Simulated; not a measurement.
# YSe: phonon spectrum

This session takes YSe and sets out to find the equilibrium cell, relax to small forces and stress and compute the phonon dispersion and the harmonic thermodynamics.

Method: DFT PBEsol, scalar-relativistic, plane waves, PAW.

**1. The starting structure**

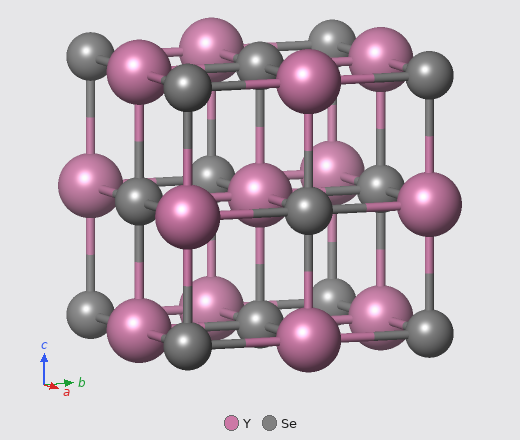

Start, viewed slightly off an axis; yttrium pink, selenium grey. Atoms on the faces are drawn again on the opposite ones. The cell drawn here is the conventional one.

Coordinates:

```
Y Se
1.0
     0.00000    2.85150    2.85150
     2.85150    0.00000    2.85150
     2.85150    2.85150    0.00000
Y Se
1 1
Direct
  0.50000 0.50000 0.50000
  0.00000 0.00000 0.00000
```

Source of the structure: the Crystallography Open Database.

**2. Probe: one point at the start**

input.yaml

```yaml
crystal:
  lattice:
    - [0.0, 2.8515, 2.8515]
    - [2.8515, 0.0, 2.8515]
    - [2.8515, 2.8515, 0.0]
  atoms:
    - { symbol: "Y", position: [0.5, 0.5, 0.5] }
    - { symbol: Se, position: [0.0, 0.0, 0.0] }
basis:
  ecutwfc: 420
kpoints:
  mp_grid: { grid: [6, 6, 6] }
hamiltonian:
  xc: pbesol
scf:
  occupations: { method: gaussian, width: 0.1 }
output:
  forces: true
  stress: true
  eigenvalues: true
```

Started as:

```sh
> dft run input.yaml --threads 2 --pin off --max-ram 5120MiB --backend cpu --events-out ev --progress --plain --runs-dir out
```

Output (excerpt; [...] marks lines left out):

```text
[...]
SCF converged after 6 iterations
Free energy (F): -9223.022785 eV
[...]
E sigma→0 (E₀):  -9223.021925 eV
Entropy (-TS):   -0.001721 eV (-0.861 meV/atom)
Fermi energy:    12.947059 eV
[...]
--- Forces (eV/Å), atoms counted from 1 ---
  atom   1  Y      0.00000000    -0.00000000    -0.00000000
  atom   2  Se    -0.00000000    -0.00000000    -0.00000000
[...]
--- Stress (GPa, compression-positive) ---
       -0.600471       0.000000       0.000000
       -0.000000      -0.600471       0.000000
       -0.000000      -0.000000      -0.600471
  P = ⅓ Tr σ = -0.6005 GPa (-6.005 kbar)
--- Band table (eV; the first three rows and the last of 16) ---
  k-point 0: bands = ["-36.1231", "-36.1231", "-36.1110", "-36.1110", "-36.1110", "-30.5683", "-10.5651", "-10.5651", "-10.5651", "-2.2870", "9.9367", "9.9367", "9.9367", "12.6849", "12.6849", "12.6849", "13.4868", "13.4868"]
[...]
```

It took 1.3 s on 2 threads of an x86-64 CPU, shared host; peak memory 0.38 GiB.

Read-out: pressure -0.6 GPa, largest force 0.00 eV/Å, gap on this mesh none (metal). By this gap the next run takes a mesh of 12×12×12.

**3. Relaxing cell and atoms**

input.yaml: that of step 2 with these lines changed.

```diff
@@ -11,3 +11,3 @@
 kpoints:
-  mp_grid: { grid: [6, 6, 6] }
+  mp_grid: { grid: [12, 12, 12] }
 hamiltonian:
@@ -20 +20,10 @@
   eigenvalues: true
+  write_density: true
+  write_potential: true
+  elf: true
+  volumetric_format: npy
+relax:
+  adjacent_minimum: "off"
+  f_tol: 0.005
+  max_steps: 80
+  cell: { stress_tol: 0.05 }
```

Started as:

```sh
> dft run input.yaml --threads 2 --pin off --max-ram 5120MiB --backend cpu --events-out ev --progress --plain --runs-dir out
```

Output (excerpt; [...] marks lines left out):

```text
Warning: RAYON_NUM_THREADS=2 ignored (pool sized by the plan → 2); use --threads N
[...]
Pseudopotentials: kind: paw
Pseudopotential: Y, paw, valence charge 11, recommended cutoff 420 eV (normal), Y.paw
Pseudopotential: Se, paw, valence charge 16, recommended cutoff 420 eV (normal), Se.paw
Functional definition: PBEsol
[...]
Crystal: 2 atoms, lattice volume = 46.371 Å³
Basis set: ecut = 420 eV, 893 PW (Γ), exchange–correlation on 54×54×54 points (8 copies of the dense FFT grid, shifted against one another)
Bands: 18, of which v1, the nominal top of the filled ones, is band 14 counted from 1 (13 counted from 0)
Symmetry: 48 space group operations
Space group: Fm-3m (ITA 225), of the structure as read, at distance tolerance 3.6e-5 Å
k-points: 72 of 1728
[...]
SCF iter   1: F=—  HF=-9223.008569 eV  |F-HF|=—  |Δ(HF+E_count)|=         —  Δρ=2.42e-3  dr2=2.85e-3  ethr=1.77e-3  ⟨swp⟩=5.7  Hψ=5967  notcnv=0
[...]
       -0.009631      -0.000000      -0.000000
       -0.000000      -0.009631       0.000000
       -0.000000       0.000000      -0.009631
  P = ⅓ Tr σ = -0.0096 GPa (-0.096 kbar)
--- Band table (eV; the first three rows and the last of 72) ---
  k-point 0: bands = ["-36.0387", "-36.0387", "-36.0264", "-36.0264", "-36.0264", "-30.4306", "-10.4303", "-10.4303", "-10.4303", "-2.2166", "10.0355", "10.0355", "10.0355", "12.7844", "12.7844", "12.7844", "13.5960", "13.5960"]
[...]
--- Relaxed structure (3 steps of the walk, 2 accepted, 1 SCFs on fresh bases) ---
  F+E_penalty+E_count = -9223.00746597 eV   max|allowed force component| = 7.034e-30 eV/Å   (the final SCF, on the basis selected at the relaxed cell)
  cell:  # Å, volume = 46.0410 Å³
    - [-2.547686016447795e-34, 2.8447126710243027, 2.8447126710243027]
    - [2.8447126710243027, 4.585834829606031e-34, 2.8447126710243027]
    - [2.8447126710243027, 2.8447126710243027, 3.057223219737354e-34]
  atoms:
    - { symbol: Y, position: [0.5, 0.5, 0.5] }
    - { symbol: Se, position: [5.566924133326167e-47, -4.543121993863884e-47, -5.694899400758953e-47] }
```

Wall time 10 s (2 threads of an x86-64 CPU, shared host); peak memory 0.47 GiB.

The steps of the relaxation:

```
step  energy from step 1 (eV/cell)  largest force component (eV/Å)  pressure (GPa)  volume (Å³)
   1                        0.0000                          0.0000           -0.62        46.37
   2                        0.0004                          0.0000            0.82        45.61
   3                       -0.0007                          0.0000           -0.01        46.04
   4                       -0.0007                          0.0000           -0.01        46.04
```

Step 1 is the start. Step 4 repeats the geometry before it on a plane-wave basis chosen anew for that cell, so its energy need not be comparable with the rows above. Step 2 was tried and not accepted.

Lengths and angles in the start's conventional setting:

|  | before | after | change |
| --- | --- | --- | --- |
| a (Å) | 5.703 | 5.689 | -0.2 % |
| b (Å) | 5.703 | 5.689 | -0.2 % |
| c (Å) | 5.703 | 5.689 | -0.2 % |
| volume (Å³/atom) | 23.19 | 23.02 | -0.7 % |
| shortest distance (Å) | 2.852 | 2.845 | -0.2 % |
| space group (0.01 Å) | Fm-3m | Fm-3m | same |

The run keeps the 48 symmetry operations of the start, so it could not have lowered the symmetry.

Axes a, b and c in the maps are those of this run's conventional cell (a, b, c = 5.689, 5.689, 5.689 Å).

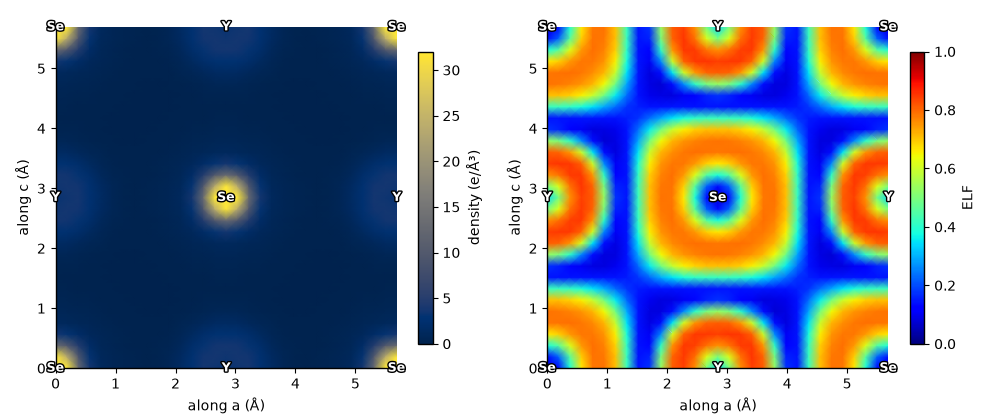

Density (left) and ELF (right) in a lattice plane of the grid's cell (edges 5.69 and 5.69 Å, at 0.000 of the third edge), which holds Y and Se. Only atoms in the plane are labelled; the density scale stops at 32.03 e/Å³. Both are smooth fields of the valence electrons: close to the nuclei they are not physical.

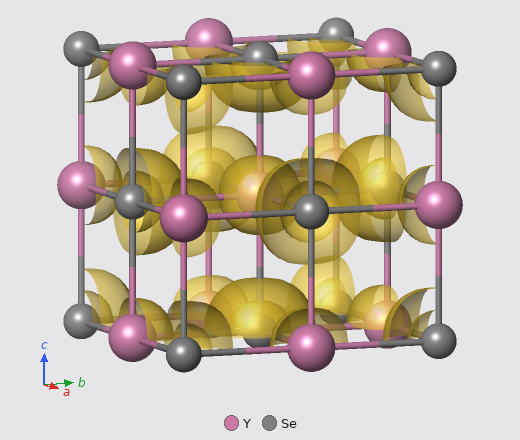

Surface of ELF = 0.73, drawn in one cell.

Outside the cores ELF peaks at 0.79 in the shell around Se, 0.8 Å from Se.

**4. Tight relaxation for the response runs, with the smearing for a metal**

The response runs start from a cell at rest, found with their own mesh and filling of the bands.

input.yaml

```yaml
crystal:
  lattice:
    - [0.0, 2.844712671, 2.844712671]
    - [2.844712671, 0.0, 2.844712671]
    - [2.844712671, 2.844712671, 0.0]
  atoms:
    - { symbol: "Y", position: [0.5, 0.5, 0.5] }
    - { symbol: Se, position: [0.0, 0.0, 0.0] }
basis:
  ecutwfc: 420
kpoints:
  mp_grid: { grid: [12, 12, 12] }
hamiltonian:
  xc: pbesol
scf:
  occupations: { method: fermi_dirac, width: 0.15 }
output:
  forces: true
  stress: true
  eigenvalues: true
relax:
  adjacent_minimum: "off"
  f_tol: 0.001
  max_steps: 60
  cell: { stress_tol: 0.01 }
```

Started as:

```sh
> dft run input.yaml --threads 2 --pin off --max-ram 5120MiB --backend cpu --events-out ev --progress --plain --runs-dir out
```

Output (excerpt; [...] marks lines left out):

```text
Warning: RAYON_NUM_THREADS=2 ignored (pool sized by the plan → 2); use --threads N
band count auto-derived: 19 (N_el = 27.0; filled up to band 14; 18 by the electrons, moments and atoms)
[...]
Pseudopotentials: kind: paw
Pseudopotential: Y, paw, valence charge 11, recommended cutoff 420 eV (normal), Y.paw
Pseudopotential: Se, paw, valence charge 16, recommended cutoff 420 eV (normal), Se.paw
Functional definition: PBEsol
[...]
Crystal: 2 atoms, lattice volume = 46.041 Å³
Basis set: ecut = 420 eV, 893 PW (Γ), exchange–correlation on 54×54×54 points (8 copies of the dense FFT grid, shifted against one another)
Bands: 19, of which v1, the nominal top of the filled ones, is band 14 counted from 1 (13 counted from 0)
Symmetry: 48 space group operations
Space group: Fm-3m (ITA 225), of the structure as read, at distance tolerance 3.6e-5 Å
k-points: 72 of 1728
[...]
--- Forces (eV/Å), atoms counted from 1 ---
  atom   1  Y      0.00000000    -0.00000000    -0.00000000
  atom   2  Se     0.00000000    -0.00000000    -0.00000000
[...]
--- Stress (GPa, compression-positive) ---
       -0.000921      -0.000000      -0.000000
       -0.000000      -0.000921      -0.000000
       -0.000000      -0.000000      -0.000921
  P = ⅓ Tr σ = -0.0009 GPa (-0.009 kbar)
--- Band table (eV; the first three rows and the last of 72) ---
[... band rows left out ...]
[...]
--- Relaxed structure (3 steps of the walk, 2 accepted, 1 SCFs on fresh bases) ---
  F+E_penalty+E_count = -9223.03729970 eV   max|allowed force component| = 1.709e-30 eV/Å   (the final SCF, on the basis selected at the relaxed cell)
  cell:  # Å, volume = 46.1293 Å³
    - [9.872283313735207e-35, 2.8465298390835523, 2.8465298390835523]
    - [2.8465298390835523, -1.1464587074015077e-34, 2.8465298390835523]
    - [2.8465298390835523, 2.8465298390835523, -6.687675793175461e-35]
  atoms:
    - { symbol: Y, position: [0.5, 0.5, 0.5] }
    - { symbol: Se, position: [1.4591919322481147e-47, -1.5554023893194188e-47, -2.421296502961157e-47] }
```

Run time: 10 s. Hardware: 2 threads of an x86-64 CPU, shared host; peak memory 0.48 GiB.

Relaxation path:

| step | E - E(step 1) (eV/cell) | largest force component (eV/Å) | pressure (GPa) | volume (Å³) |
| --- | --- | --- | --- | --- |
| 1 | 0.0000 | 0.0000 | 0.17 | 46.04 |
| 2 | 0.0000 | 0.0000 | -0.21 | 46.24 |
| 3 | 0.0000 | 0.0000 | 0.00 | 46.13 |
| 4 | 0.0000 | 0.0000 | 0.00 | 46.13 |

Step 1 is the start. Step 4 repeats the geometry before it on a plane-wave basis chosen anew for that cell, so its energy need not be comparable with the rows above. Step 2 was tried and not accepted.

Lengths and angles in the start's conventional setting:

|  | before | after | change |
| --- | --- | --- | --- |
| a (Å) | 5.689 | 5.693 | +0.1 % |
| b (Å) | 5.689 | 5.693 | +0.1 % |
| c (Å) | 5.689 | 5.693 | +0.1 % |
| volume (Å³/atom) | 23.02 | 23.06 | +0.2 % |
| shortest distance (Å) | 2.845 | 2.847 | +0.1 % |
| space group (0.01 Å) | Fm-3m | Fm-3m | same |

Forces and stress were held to the start's 48 operations: a distortion of lower symmetry was not tested.

**5. Phonon dispersion**

input.yaml

```yaml
crystal:
  lattice:
    - [0.0, 2.8465298391, 2.8465298391]
    - [2.8465298391, 0.0, 2.8465298391]
    - [2.8465298391, 2.8465298391, 0.0]
  atoms:
    - { symbol: "Y", position: [0.5, 0.5, 0.5] }
    - { symbol: Se, position: [0.0, 0.0, 0.0] }
basis:
  ecutwfc: 420
kpoints:
  mp_grid: { grid: [12, 12, 12] }
hamiltonian:
  xc: pbesol
scf:
  occupations: { method: fermi_dirac, width: 0.15 }
output:
  eigenvalues: true
phonons:
  method: dfpt
  qmesh: [4, 4, 4]
  temperatures: { t_max: 1000, t_step: 100 }
  qpath:
    path:
      - [[0.0, 0.0, 0.0], [0.5, 0.0, 0.5], [0.625, 0.25, 0.625]]
      - [[0.375, 0.375, 0.75], [0.0, 0.0, 0.0], [0.5, 0.5, 0.5], [0.5, 0.25, 0.75], [0.5, 0.0, 0.5]]
    npoints: 8
```

Started as:

```sh
> dft run input.yaml --threads 2 --pin off --max-ram 5120MiB --backend cpu --events-out ev --progress --plain --runs-dir out
```

Output (excerpt; [...] marks lines left out):

```text
Warning: RAYON_NUM_THREADS=2 ignored (pool sized by the plan → 2); use --threads N
band count auto-derived: 19 (N_el = 27.0; filled up to band 14; 18 by the electrons, moments and atoms)
[...]
Pseudopotentials: kind: paw
Pseudopotential: Y, paw, valence charge 11, recommended cutoff 420 eV (normal), Y.paw
Pseudopotential: Se, paw, valence charge 16, recommended cutoff 420 eV (normal), Se.paw
Functional definition: PBEsol
[...]
Crystal: 2 atoms, lattice volume = 46.129 Å³
Basis set: ecut = 420 eV, 893 PW (Γ), exchange–correlation on 54×54×54 points (8 copies of the dense FFT grid, shifted against one another)
Bands: 19, of which v1, the nominal top of the filled ones, is band 14 counted from 1 (13 counted from 0)
Symmetry: 48 space group operations
k-points: 72 of 1728
[...]
  q = [0.0000, -0.5000, -0.5000] (star 3, 4 solved perturbations in 886 linear systems a pass and spin channel, the states on 280 of 1728 k-point pairs; hermiticity 7.52e-6, symmetrization 7.73e-12): 55.22 62.52 62.52 206.09 206.09 206.62
  q = [0.2500, -0.5000, -0.2500] (star 6, 4 solved perturbations in 1544 linear systems a pass and spin channel, the states on 510 of 1728 k-point pairs; hermiticity 5.10e-6, symmetrization 3.61e-12): 63.71 63.71 112.18 170.76 204.89 204.89
  sum rule: each row above includes the acoustic sum rule's correction from the zone centre's row sums; it moved no ω² by more than (1.05 cm⁻¹)²
  mesh force constants: q→R imaginary residual 5.69e-18; ASR residual 3.578e-4 → 0.000e0 eV/Å²; symmetrization residual 7.994e-15 eV/Å²
  interpolated dispersion: 50 rows × 6 modes
  density of states and harmonic sums: on the 20×20×20 q-mesh, interpolated from the force constants of a 4×4×4 supercell (no non-analytic term)
  largest difference from the sums on the solved wave vectors: F 1.25e-2 eV, S 1.66e-5 and C_V 4.01e-6 eV/K
[...]
```

It took 16 min on 2 threads of an x86-64 CPU, shared host; peak memory 3 GiB.

From phbands.tsv, interpolated from the 4×4×4 mesh, the frequencies at the labelled points (cm⁻¹; i: imaginary):

```
point             frequencies
    X    55 62 62 206 206 207
    U    49 90 91 194 194 204
    K    49 90 91 194 194 204
    L  95 131 131 168 168 179
    W   64 64 112 171 205 205
```

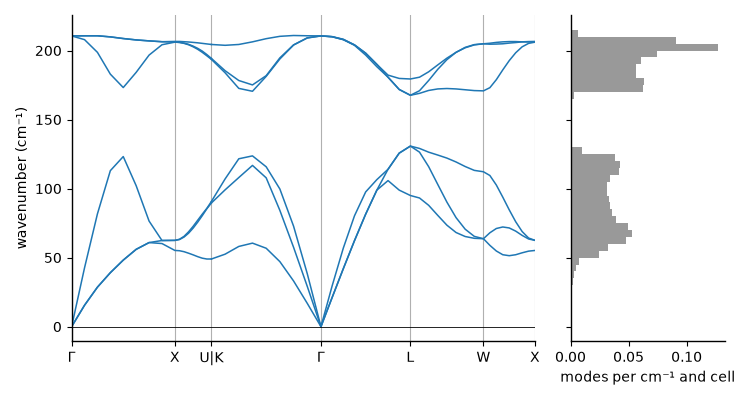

Phonon dispersion and density of states; imaginary frequencies are drawn below zero.

Harmonic thermodynamics from phthermo.tsv, per atom:

```
T (K)  F_vib (meV)  S (k_B)  C_V (k_B)
    0         25.9     0.00       0.00
  100         20.2     1.71       2.13
  200         -2.5     3.43       2.73
  300        -37.3     4.57       2.87
  400        -80.4     5.41       2.93
  500       -129.9     6.06       2.95
  600       -184.6     6.60       2.97
  700       -243.5     7.06       2.98
  800       -306.1     7.46       2.98
  900       -371.9     7.81       2.99
 1000       -440.6     8.12       2.99
```

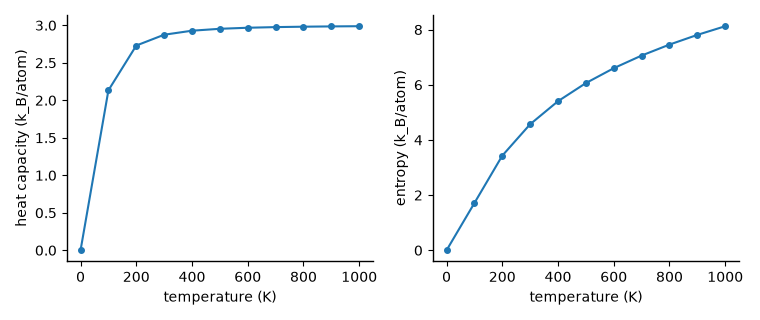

Harmonic heat capacity and entropy; the classical limit of the heat capacity is 3 k_B.

**6. Summary of results**

| quantity | value |
| --- | --- |
| relaxed cell (conventional) | a = 5.693 Å, b = 5.693 Å, c = 5.693 Å, α = 90.00°, β = 90.00°, γ = 90.00° |
| space group (0.01 Å) | Fm-3m (No. 225) |
| volume | 23.06 Å³/atom |
| formation energy (elements from runs with the same settings, not shown) | -1.86 eV/atom |
| highest frequency on the q mesh | 211 cm⁻¹ |
| zero-point energy | 25.9 meV/atom |
| S and C_V at 300 K | 4.57 and 2.87 k_B/atom |

In words: The cell shrank by 0.5 % in volume on relaxing. The start is a reported cell, which holds thermal expansion that this zero-temperature run lacks. No mode on the 4×4×4 mesh is imaginary. At 300 K the heat capacity has reached 96 % of the Dulong–Petit value, so most modes are already excited. The final runs have no spin polarisation, so no magnetic state was tried and one may lie lower. In a metal such response values depend on mesh and smearing, which were not converged here.

Hardware used for the timed run behind this: 2 threads (processor not recorded). The program was a development build.
